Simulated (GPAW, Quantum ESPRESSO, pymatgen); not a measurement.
# How much do settings move the PBEsol cell of Na2Te?

The experiment: a structure determination of Na2Te (Inorganic Chemistry 31 2127 1992; from the Crystallography Open Database) gives coordinates of symmetry Fm-3m and, in the standard setting, a = 7.3000 Å; the temperature isn't stated. Of 1 other database entry left by a screen for date, conditions and known doubts (one for each paper, copies merged, outliers from papers on other subjects dropped), 1 agrees within 0.3 % on the edges; its volume differs by +0.6 %. The edges are given to two decimals, so volume errors under about 0.2 % aren't resolved. The calculations give a static lattice, without the thermal and zero-point expansion that the measured cell holds, so a cell somewhat smaller than measured can be the better one. Before PBEsol is judged against this, how far do numerical settings move its result?

Program: Quantum ESPRESSO 7.5. Level of theory: plane-wave DFT, scalar-relativistic, without spin-orbit coupling; levels PBEsol, program as each step says. Results are calculated unless marked as measured.

**1. Set-up**

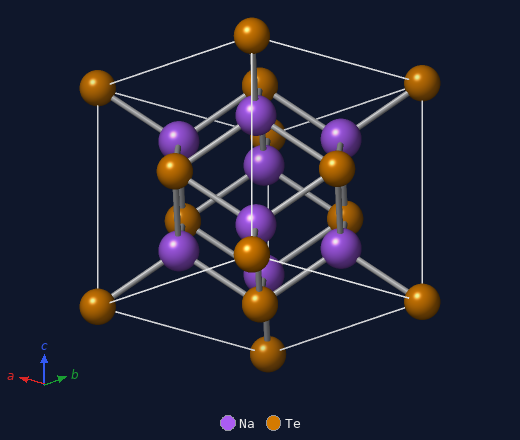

The starting structure, seen from a free direction (sodium purple, tellurium orange). This picture shows the conventional cell, with its axes. Some periodic images of atoms are drawn too.

**2. PBEsol, the base run (Quantum ESPRESSO, GBRV 1.5 ultrasoft)**

The work starts with PBEsol at the base settings of this series. The cutoff is 544 eV.

The input, pw.in:

```
&control
  calculation = 'vc-relax'
  pseudo_dir = './'
  outdir = './tmp'
  disk_io = 'none'
  tstress = .true.
  tprnfor = .true.
  forc_conv_thr = 3.89e-04
  etot_conv_thr = 1.0e-4
  nstep = 60
/
&system
  ibrav = 0
  nat = 3
  ntyp = 2
  ecutwfc = 40
  ecutrho = 240
  occupations = 'smearing'
  smearing = 'fd'
  degauss = 0.00367
/
&electrons
  conv_thr = 1.5e-08
  mixing_beta = 0.4
  electron_maxstep = 120
/
&ions
/
&cell
  press_conv_thr = 0.15
/
ATOMIC_SPECIES
  Na 22.990 na_pbesol_v1.5.uspp.F.UPF
  Te 127.600 te_pbesol_v1.uspp.F.UPF
CELL_PARAMETERS angstrom
  0.00000000 3.65000000 3.65000000
  3.65000000 0.00000000 3.65000000
  3.65000000 3.65000000 0.00000000
ATOMIC_POSITIONS crystal
  Na 0.25000000 0.25000000 0.25000000
  Na 0.75000000 0.75000000 0.75000000
  Te 0.00000000 0.00000000 0.00000000
K_POINTS automatic
  8 8 8 0 0 0
```

Command:

```console
$ OMP_NUM_THREADS=1 mpirun -n 4 pw.x -nk 4 -in pw.in > pw.x.log
```

Log:

```text
Program PWSCF v.7.5 starts

     This program is part of the open-source Quantum ESPRESSO suite
     for quantum simulation of materials; please cite
         "P. Giannozzi et al., J. Phys.:Condens. Matter 21 395502 (2009);
         "P. Giannozzi et al., J. Phys.:Condens. Matter 29 465901 (2017);
         "P. Giannozzi et al., J. Chem. Phys. 152 154105 (2020);
          URL
     in publications or presentations arising from this work. More details at

     Parallel version (MPI & OpenMP), running on       4 processor cores
     Number of MPI processes:                 4
     Threads/MPI process:                     1

     MPI processes distributed on     1 nodes
     137651 MiB available memory on the printing compute node when the environment starts

     Current dimensions of program PWSCF are:
     Max number of different atomic species (ntypx) = 10
     Max number of k-points (npk) =  40000
     Max angular momentum in pseudopotentials (lmaxx) =  4
     Message from routine setup:
     using ibrav=0 with symmetry is DISCOURAGED, use correct ibrav instead

     K-points division:     npool     =       4
     Subspace diagonalization in iterative solution of the eigenvalue problem:
     a serial algorithm will be used

     G-vector sticks info
     --------------------
     sticks:   dense  smooth     PW     G-vecs:    dense   smooth      PW
     Sum        1573    1045    313                41151    22371    3695

     Using Slab Decomposition

     bravais-lattice index     =            0
     lattice parameter (alat)  =       9.7545  a.u.
     unit-cell volume          =     656.3042 (a.u.)^3
     number of atoms/cell      =            3
     number of atomic types    =            2
     number of electrons       =        24.00
     number of Kohn-Sham states=           16
     kinetic-energy cutoff     =      40.0000  Ry
     charge density cutoff     =     240.0000  Ry
     scf convergence threshold =      1.5E-08
     mixing beta               =       0.4000
     number of iterations used =            8  plain     mixing
     energy convergence thresh.=      1.0E-04
     force convergence thresh. =      3.9E-04
     press convergence thresh. =      1.5E-01
     Exchange-correlation= SLA  PW   PSX  PSC
                           (   1   4  10   8   0   0   0)
     nstep                     =           60

     celldm(1)=   9.754539  celldm(2)=   0.000000  celldm(3)=   0.000000
     celldm(4)=   0.000000  celldm(5)=   0.000000  celldm(6)=   0.000000

     crystal axes: (cart. coord. in units of alat)
               a(1) = (   0.000000   0.707107   0.707107 )
               a(2) = (   0.707107   0.000000   0.707107 )
               a(3) = (   0.707107   0.707107   0.000000 )

     reciprocal axes: (cart. coord. in units 2 pi/alat)
               b(1) = ( -0.707107  0.707107  0.707107 )
               b(2) = (  0.707107 -0.707107  0.707107 )
               b(3) = (  0.707107  0.707107 -0.707107 )

     PseudoPot. # 1 for Na read from file:
     ./na_pbesol_v1.5.uspp.F.UPF
     Pseudo is Ultrasoft, Zval =  9.0
     Generated by new atomic code, or converted to UPF format
     Using radial grid of  819 points,  5 beta functions with:
                l(1) =   0
                l(2) =   0
                l(3) =   1
                l(4) =   1
                l(5) =   2
     Q(r) pseudized with  8 coefficients,  rinner =    1.250   1.250   1.250
                                                       1.250   1.250

     PseudoPot. # 2 for Te read from file:
     ./te_pbesol_v1.uspp.F.UPF
     Pseudo is Ultrasoft + core correction, Zval =  6.0
     Generated by new atomic code, or converted to UPF format
     Using radial grid of  891 points,  5 beta functions with:
                l(1) =   0
                l(2) =   0
                l(3) =   1
                l(4) =   1
                l(5) =   2
     Q(r) pseudized with  6 coefficients,  rinner =    1.800   1.800   1.800
                                                       1.800   1.800

     atomic species   valence    mass     pseudopotential
     Na                9.00    22.99000     Na( 1.00)
     Te                6.00   127.60000     Te( 1.00)

     48 Sym. Ops., with inversion, found

   Cartesian axes

     site n.     atom                  positions (alat units)
         1        Na     tau(   1) = (   0.3535534   0.3535534   0.3535534  )
         2        Na     tau(   2) = (   1.0606602   1.0606602   1.0606602  )
         3        Te     tau(   3) = (   0.0000000   0.0000000   0.0000000  )

     number of k points=    29  Fermi-Dirac smearing, width (Ry)=  0.0037
     [... k-point list left out ...]

     Dense  grid:    41151 G-vectors     FFT dimensions: (  50,  50,  50)

     Smooth grid:    22371 G-vectors     FFT dimensions: (  40,  40,  40)

     Estimated max dynamical RAM per process >      57.42 MB

     Estimated total dynamical RAM >     199.54 MB

     Initial potential from superposition of free atoms

     starting charge      23.9869, renormalised to      24.0000
     Starting wfcs are   14 randomized atomic wfcs +    2 random wfcs

     total cpu time spent up to now is        0.9 secs

     per-process dynamical memory:    47.0 Mb

     Self-consistent Calculation

[...]
kinetic-energy cutoff     =      40.0000  Ry
     charge density cutoff     =     240.0000  Ry
     scf convergence threshold =      1.5E-10
     mixing beta               =       0.4000
     number of iterations used =            8  plain     mixing
     press convergence thresh. =      1.5E-01
     Exchange-correlation= SLA  PW   PSX  PSC
                           (   1   4  10   8   0   0   0)

     celldm(1)=   9.754539  celldm(2)=   0.000000  celldm(3)=   0.000000
     celldm(4)=   0.000000  celldm(5)=   0.000000  celldm(6)=   0.000000

     crystal axes: (cart. coord. in units of alat)
               a(1) = (   0.000000   0.702609   0.702609 )
               a(2) = (   0.702609   0.000000   0.702609 )
               a(3) = (   0.702609   0.702609   0.000000 )

     reciprocal axes: (cart. coord. in units 2 pi/alat)
               b(1) = ( -0.711634  0.711634  0.711634 )
               b(2) = (  0.711634 -0.711634  0.711634 )
               b(3) = (  0.711634  0.711634 -0.711634 )

     PseudoPot. # 1 for Na read from file:
     ./na_pbesol_v1.5.uspp.F.UPF
     Pseudo is Ultrasoft, Zval =  9.0
     Generated by new atomic code, or converted to UPF format
     Using radial grid of  819 points,  5 beta functions with:
[...]
Q(r) pseudized with  8 coefficients,  rinner =    1.250   1.250   1.250
                                                       1.250   1.250

     PseudoPot. # 2 for Te read from file:
     ./te_pbesol_v1.uspp.F.UPF
     Pseudo is Ultrasoft + core correction, Zval =  6.0
     Generated by new atomic code, or converted to UPF format
     Using radial grid of  891 points,  5 beta functions with:
                l(1) =   0
                l(2) =   0
                l(3) =   1
                l(4) =   1
                l(5) =   2
     Q(r) pseudized with  6 coefficients,  rinner =    1.800   1.800   1.800
                                                       1.800   1.800

     atomic species   valence    mass     pseudopotential
     Na                9.00    22.99000     Na( 1.00)
     Te                6.00   127.60000     Te( 1.00)

     48 Sym. Ops., with inversion, found

   Cartesian axes

     site n.     atom                  positions (alat units)
         1        Na     tau(   1) = (   0.3513044   0.3513044   0.3513044  )
         2        Na     tau(   2) = (   1.0539132   1.0539132   1.0539132  )
         3        Te     tau(   3) = (   0.0000000  -0.0000000  -0.0000000  )

     number of k points=    29  Fermi-Dirac smearing, width (Ry)=  0.0037
     [... k-point list left out ...]

     Dense  grid:    40533 G-vectors     FFT dimensions: (  48,  48,  48)

     Smooth grid:    22123 G-vectors     FFT dimensions: (  40,  40,  40)

     Estimated max dynamical RAM per process >      56.35 MB

     Estimated total dynamical RAM >     195.71 MB

     Initial potential from superposition of free atoms

     starting charge      23.9869, renormalised to      24.0000
     Starting wfcs are   14 randomized atomic wfcs +    2 random wfcs

[...]
per-process dynamical memory:    45.6 Mb

     Self-consistent Calculation

[...]
total energy              =    -216.96148997 Ry
[...]
iteration #  6     ecut=    40.00 Ry     beta= 0.40
     Davidson diagonalization with overlap
     ethr =  4.53E-09,  avg # of iterations =  2.1

     total cpu time spent up to now is       30.5 secs

     total energy              =    -216.96149055 Ry
     estimated scf accuracy    <       0.00000015 Ry

     iteration #  7     ecut=    40.00 Ry     beta= 0.40
     Davidson diagonalization with overlap
     ethr =  6.26E-10,  avg # of iterations =  2.0

     total cpu time spent up to now is       31.2 secs

     total energy              =    -216.96149066 Ry
     estimated scf accuracy    <       0.00000002 Ry

     iteration #  8     ecut=    40.00 Ry     beta= 0.40
     Davidson diagonalization with overlap
     ethr =  6.98E-11,  avg # of iterations =  2.0

     total cpu time spent up to now is       31.8 secs

     total energy              =    -216.96149069 Ry
     estimated scf accuracy    <          2.0E-09 Ry

     iteration #  9     ecut=    40.00 Ry     beta= 0.40
     Davidson diagonalization with overlap
     ethr =  8.19E-12,  avg # of iterations =  2.5

     total cpu time spent up to now is       32.5 secs

     total energy              =    -216.96149070 Ry
     estimated scf accuracy    <          4.1E-10 Ry

     iteration # 10     ecut=    40.00 Ry     beta= 0.40
     Davidson diagonalization with overlap
     ethr =  1.70E-12,  avg # of iterations =  2.0

     total cpu time spent up to now is       33.1 secs

     End of self-consistent calculation
     [... eigenvalues left out ...]
     the Fermi energy is     2.8292 ev

!    total energy              =    -216.96149071 Ry
     estimated scf accuracy    <          4.1E-11 Ry
     smearing contrib. (-TS)   =      -0.00000000 Ry
     internal energy E=F+TS    =    -216.96149071 Ry

     The total energy is F=E-TS. E is the sum of the following terms:
     one-electron contribution =    -173.89320533 Ry
     hartree contribution      =      91.32324779 Ry
     xc contribution           =     -42.64755121 Ry
     ewald contribution        =     -91.74398196 Ry

     convergence has been achieved in  10 iterations

     Forces acting on atoms (cartesian axes, Ry/au):

     atom    1 type  1   force =     0.00000000   -0.00000000   -0.00000000
     atom    2 type  1   force =    -0.00000000    0.00000000    0.00000000
     atom    3 type  2   force =    -0.00000000    0.00000000    0.00000000

     Total force =     0.000000     Total SCF correction =     0.000000

     Computing stress (Cartesian axis) and pressure

          total   stress  (Ry/bohr**3)                   (kbar)     P=        0.00
   0.00000003   0.00000000  -0.00000000            0.00        0.00       -0.00
   0.00000000   0.00000003   0.00000000            0.00        0.00        0.00
   0.00000000   0.00000000   0.00000003            0.00        0.00        0.00

     Message from routine punch:
     Nothing written, as per user request (disk_io='none')

     [... timings left out ...]
=------------------------------------------------------------------------------=
   JOB DONE.
=------------------------------------------------------------------------------=
```

Elapsed: 34 s, on 4 MPI ranks of Arm Neoverse V1, shared host; peak memory 0.35 GiB; 2.3 min of CPU time.

Step by step:

```
step  energy less that of the first step (eV)  largest force (eV/Å)  volume (Å³)
   1                                   0.0000                0.0000        97.25
   2                                  -0.0004                0.0000        97.07
   3                                  -0.0009                0.0000        96.79
   4                                  -0.0015                0.0000        96.38
   5                                  -0.0021                0.0000        95.76
   6                                  -0.0021                0.0000        95.41
   7                                  -0.0021                0.0000        95.41
```

```
conventional cell, symmetrised  before  after  change
                         a (Å)   7.300  7.254  -0.6 %
                         b (Å)   7.300  7.254  -0.6 %
                         c (Å)   7.300  7.254  -0.6 %
              volume (Å³/atom)   32.42  31.80  -1.9 %
```

The relaxed structure:

```xyz
3
Lattice="0.0000 3.6268 3.6268 3.6268 0.0000 3.6268 3.6268 3.6268 0.0000" Properties=species:S:1:pos:R:3 pbc="T T T"
Na    1.8134    1.8134    1.8134
Na    5.4402    5.4402    5.4402
Te    0.0000    0.0000    0.0000
```

Quantum ESPRESSO ends a cell relaxation with one calculation on a basis chosen anew, whose energy isn't comparable with those of the walk. The program keeps the symmetry of the start, so no distortion to lower symmetry was tested.

Conventional cell: a = 7.2536 Å (-0.64 %); volume 31.803 Å³ an atom.

PBEsol: volume error -1.9 %.

**3. PBEsol, k-mesh 4×4×4**

This run takes the base input with another k-mesh, to see whether the cell has converged in Brillouin-zone sampling.

pw.in, as its differences from that of step 2:

```diff
@@ -43,2 +43,2 @@
 K_POINTS automatic
-  8 8 8 0 0 0
+  4 4 4 0 0 0
```

Log:

```text
[banner, memory and clock lines left out]
Program PWSCF v.7.5 starts

          URL

     Message from routine setup:
     using ibrav=0 with symmetry is DISCOURAGED, use correct ibrav instead

     G-vector sticks info

     bravais-lattice index     =            0
     lattice parameter (alat)  =       9.7545  a.u.
     unit-cell volume          =     656.3042 (a.u.)^3
     number of atoms/cell      =            3
[...]
Total force =     0.000000     Total SCF correction =     0.000000

     Computing stress (Cartesian axis) and pressure

          total   stress  (Ry/bohr**3)                   (kbar)     P=       -0.00
[...]
0.00000000  -0.00000001  -0.00000000            0.00       -0.00       -0.00
  -0.00000000   0.00000000  -0.00000001           -0.00        0.00       -0.00

     Message from routine punch:
     Nothing written, as per user request (disk_io='none')

     [... timings left out ...]
[key lines of the parts left out:]
!    total energy              =    -216.96084668 Ry
the Fermi energy is     2.7895 ev
convergence has been achieved in  10 iterations
```

Elapsed: 15 s, on 4 MPI ranks; peak memory 0.34 GiB; 59 s of CPU time.

Conventional cell: a = 7.2567 Å (-0.59 %); volume 31.844 Å³ an atom.

PBEsol, k-mesh 4×4×4: volume error -1.8 %, against -1.9 % for PBEsol; the edges move by 0.04 % at most.

(Part 1 of 2 ends here.)

[Logs are printed without paths, hosts, clocks, repeated set-up lines and the standing remarks that a program may print on its own settings, such as how far it seeks lower states.]

[Hosts, paths, dates, database ids (printed as entryN), source tags and the programs' standing remarks are cut or masked in the printed files.]

[Quantum ESPRESSO's closing line is left out.]
